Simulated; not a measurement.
Hf$_{3}$Te$_{2}$: single-point calculation

System: Hf$_{3}$Te$_{2}$ (5 atoms in the cell).
Method: DFT, PBE, plane waves, PAW, no spin polarisation.

The structure derives from a Materials Project entry. Figures and captions count atoms from 1; the log counts them from 0 in places.

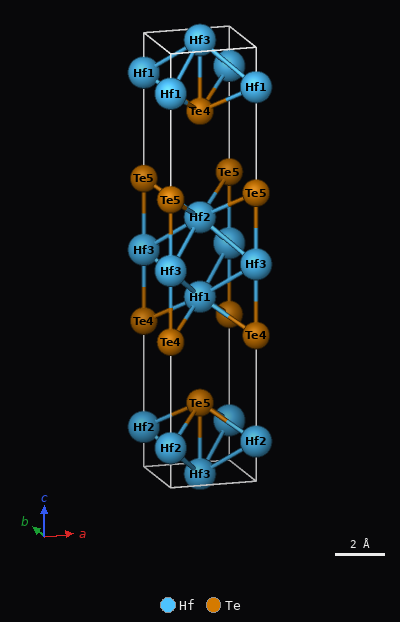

*The structure as given in the input (ball-and-stick view of the cell 2 times as large as that of the calculation, set on its symmetry axes, seen slightly off an axis; atoms are numbered from 1 in the order of the input). An atom can appear more than once, as a periodic image.*

### Key numbers

| quantity | value |
| --- | --- |
| outcome | converged |
| space group (tolerance 0.01 Å) | I4/mmm (139) |
| electrons treated | 110 |
| free energy | −61127.0040 eV |
| Fermi energy | 15.493 eV |
| pressure | 0.65 GPa |
| largest force (length of the vector) | 0.001 eV/Å |
| hardware | 4 threads of Arm Neoverse V2, 24 GiB of memory available, shared host |
| wall time | 12 s (CPU time 46 s) |
| peak memory | 1.1 GiB |

### Remarks

Settings chosen away from the usual ones: scf.n_extra_bands = 32. Spin–orbit coupling is left out, which matters for Hf.

### The input
```yaml
crystal:
  lattice:
    - [-1.851265924226, 1.851265924226, 9.263242329147]
    - [1.851265924226, -1.851265924226, 9.263242329147]
    - [1.851265924226, 1.851265924226, -9.263242329147]
  atoms:
    - { symbol: Hf, position: [0.9083210027853, 0.9083210027853, 5.57976955232e-36] }
    - { symbol: Hf, position: [0.09167899721467, 0.09167899721467, 6.366264253025e-37] }
    - { symbol: Hf, position: [0.5, 0.5, -2.201810431558e-36] }
    - { symbol: Te, position: [0.3358298397511, 0.3358298397511, 4.973709489295e-36] }
    - { symbol: Te, position: [0.6641701602489, 0.6641701602489, 6.144232722515e-36] }
basis:
  ecutwfc: 420
  ecutrho_ratio: 4
kpoints:
  mp_grid: { grid: [10, 10, 10] }
hamiltonian:
  xc: pbe
scf:
  occupations: { method: gaussian, width: 0.05 }
  n_extra_bands: 32
output:
  forces: true
  stress: true
```

Run as:
```bash
dft run input.yaml --threads 4 --pin off --max-ram 8192MiB --backend cpu --events-out ev --progress --plain --runs-dir out
```

### Output
```
basis.fft_grid_basis auto: the FFT boxes are laid along the combinations [[1, 0, 1], [0, 1, 1], [0, 0, 1]] of the cell's own vectors, 3.703, 3.703 and 9.626 Å long. The dense box has 25×25×72 points. Along the cell's own vectors, as sized, it would have 72×72×72, 8.29 times as many. Of the 16 symmetry operations that the crystal satisfies within crystal.symmetry.tolerance (time reversal apart; of a slab, those that keep its plane) the dense box along the cell's own vectors carries 16, and the one as laid loses 12 of those. basis.fft_grid_basis: typed keeps the cell's own vectors: state it where this run's energies or levels are differenced outside the engine with another run's, or held beside a run that keeps those vectors.
scf.n_extra_bands = 32 over 55 filled bands (N_el = 110.0): the run solves 87 bands
Engine: dft, aarch64-unknown-linux-gnu
Pseudopotentials: kind: paw
Pseudopotential: Hf, paw, valence charge 26, recommended cutoff 420 eV (normal), Hf.paw
Pseudopotential: Te, paw, valence charge 16, recommended cutoff 420 eV (normal), Te.paw
Functional definition: PBE
  parameter kappa = 0.804
  parameter beta = 0.06672455060314922
  exchange = pbe_x(kappa = kappa, mu = beta*pi^2/3)
  correlation = pbe_c(beta = beta)
Crystal: 5 atoms, lattice volume = 126.987 Å³
Basis set: ecut = 420 eV, 2499 PW (Γ), FFT grids on a1+a3, a2+a3, a3, exchange–correlation on 50×50×144 points (8 copies of the dense FFT grid, shifted against one another)
Bands: 87, of which v1, the nominal top of the filled ones, is band 55 counted from 1 (54 counted from 0)
Symmetry: 16 space group operations
Space group: I4/mmm (ITA 139), of the structure as read, at distance tolerance 5.0e-5 Å
k-points: 102 of 1000
Non-local potential: Hf, projectors of the file, l = 0: 3, l = 1: 2, l = 2: 2, l = 3: 3
Non-local potential: Te, projectors of the file, l = 0: 2, l = 1: 2, l = 2: 2, l = 3: 2
PAW form: soft (Blöchl's): semilocal exchange-correlation on the pseudo side does not see the compensation charge
PAW one-centre angular grid: Hf, 590 points (default); XC on 64 Gauss nodes
PAW one-centre angular grid: Te, 590 points (default); XC on 64 Gauss nodes
Initial density: superposition of atomic densities (neutral atoms: chi_scale 0, normalization atom), corrected by the library's trained network
Initial wavefunctions: pseudopotential atomic-orbital guess
Functional: x = pbe(κ = 0.804, μ = 0.2195149727645171), c = pbe(β = 0.06672455060314922)
SCF iter   1: F=—  HF=-61127.018885 eV  |F-HF|=—  |Δ(HF+E_count)|=         —  Δρ=4.60e-3  dr2=1.45e-1  ethr=1.77e-3  ⟨swp⟩=5.7  Hψ=34853  notcnv=0  defer=779
preconditioner: auto → LDOS  [insulator: Δε(μ)=0.095 eV  Ē_g=21.594 eV  σ=0.050 eV  W_gap=0.77  n_scr=42 (ndim 8)  ℏωp=30.2 eV  f_vac=0.059  D(μ)=1.02/eV (n_scr^D=2)  ε∞_Penn≈3.0  β→1.0]
SCF iter   2: F=—  HF=-61127.101734 eV  |F-HF|=—  |Δ(HF+E_count)|=   8.28e-2  Δρ=7.19e-3  dr2=8.48e-1  ethr=1.32e-4  ⟨swp⟩=2.1  Hψ=11150  notcnv=0  defer=2541
SCF iter   3: F=—  HF=-61127.005666 eV  |F-HF|=—  |Δ(HF+E_count)|=   9.61e-2  Δρ=1.46e-3  dr2=1.05e-2  ethr=1.32e-4  ⟨swp⟩=2.4  Hψ=12434  notcnv=0  defer=2541
SCF iter   4: F=—  HF=-61127.004160 eV  |F-HF|=—  |Δ(HF+E_count)|=   1.51e-3  Δρ=4.60e-4  dr2=4.05e-4  ethr=9.53e-6  ⟨swp⟩=2.0  Hψ=12374  notcnv=0  defer=2505
SCF iter   5: F=—  HF=-61127.003988 eV  |F-HF|=—  |Δ(HF+E_count)|=   1.72e-4  Δρ=1.19e-4  dr2=1.74e-5  ethr=3.68e-7  ⟨swp⟩=2.0  Hψ=11920  notcnv=0  defer=2505
SCF iter   6: F=—  HF=-61127.003955 eV  |F-HF|=—  |Δ(HF+E_count)|=   3.26e-5  Δρ=3.65e-5  dr2=1.57e-6  ethr=1.58e-8  ⟨swp⟩=2.0  Hψ=11991  notcnv=0  defer=2505
SCF iter   7: F=—  HF=-61127.003955 eV  |F-HF|=—  |Δ(HF+E_count)|=   9.00e-8  Δρ=1.31e-5  dr2=1.29e-7  ethr=1.43e-9  ⟨swp⟩=2.0  Hψ=11638  notcnv=0  defer=2505
SCF iter   8: F=-61127.003955 eV  HF=-61127.003955 eV  |F-HF|=2.43e-9  |Δ(HF+E_count)|=   5.82e-8  Δρ=3.84e-6  dr2=9.81e-9  ethr=9.09e-11  ⟨swp⟩=4.0  Hψ=24536  notcnv=0
SCF 1 converged in 8 iterations: F = -61127.003955 eV  dr2 = 9.81e-9
  greatest PAW one-centre occupation: 0.998 electrons in one spin orbital (limit 2), on the Hf atom at site 2 (counted from 0), in its partial waves of l = 0
```

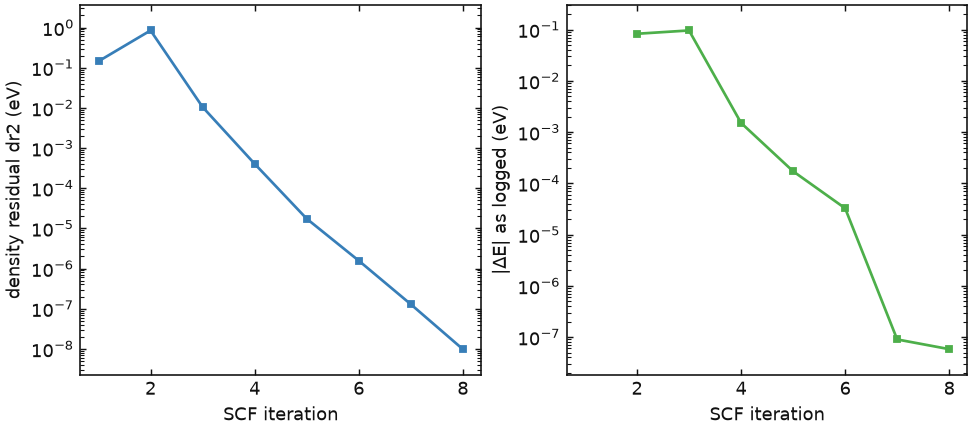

*Convergence of the self-consistent field: density residual dr2 and size of the energy change against the SCF iteration.*

The residual comes down, with one marked jump up, by a factor of about 6, at step 2.

```
SCF converged after 8 iterations
Free energy (F): -61127.003955 eV
Harris-Foulkes:  -61127.003955 eV  (|F-HF|=2.43e-9)
Internal energy: -61127.002750 eV  (E = F + TS)
E sigma→0 (E₀):  -61127.003352 eV
Entropy (-TS):   -0.001206 eV (-0.241 meV/atom)
Fermi energy:    15.492783 eV
--- Per-component energies (eV) ---
  E_band       = -560.610180
  E_kinetic    = 1632.361083
  E_local      = -23696.807108  (includes V_loc(G=0)·N_el)
  E_nonlocal   = -4353.846850
  E_hartree    = 11676.825340
  E_xc         = -1149.087000
  E_vxc        = -1007.650122  (∫ρ·V_xc dr)
  E_paw        = -30106.370972  (= ΣΔE_a)
  E_vpaw       = 3511.684368  (= ΣTr[D̂ρ^β])
  E_aug_tail   = -0.000362  (compensation charges beyond the density's cutoff)
  E_ewald      = -15130.076881
  E_smearing   = -0.001206  (= −TS)
  E_closure    = -0.000000  (closes the sum)
  Σ components = -61127.003955   (vs F -61127.003955, Δ=0.00e0)
--- Forces (eV/Å), atoms counted from 1 ---
  atom   1  Hf     0.00000000    -0.00000000     0.00063647
  atom   2  Hf     0.00000000     0.00000000    -0.00063647
  atom   3  Hf    -0.00000000     0.00000000     0.00000000
  atom   4  Te     0.00000000    -0.00000000     0.00085892
  atom   5  Te    -0.00000000    -0.00000000    -0.00085892
  max |Σ_I F_I| component: 8.67e-19 eV/Å
--- Stress (GPa, compression-positive) ---
        0.650135      -0.000000       0.000000
       -0.000000       0.650135       0.000000
        0.000000       0.000000       0.647128
  P = ⅓ Tr σ = 0.6491 GPa (6.491 kbar)
```
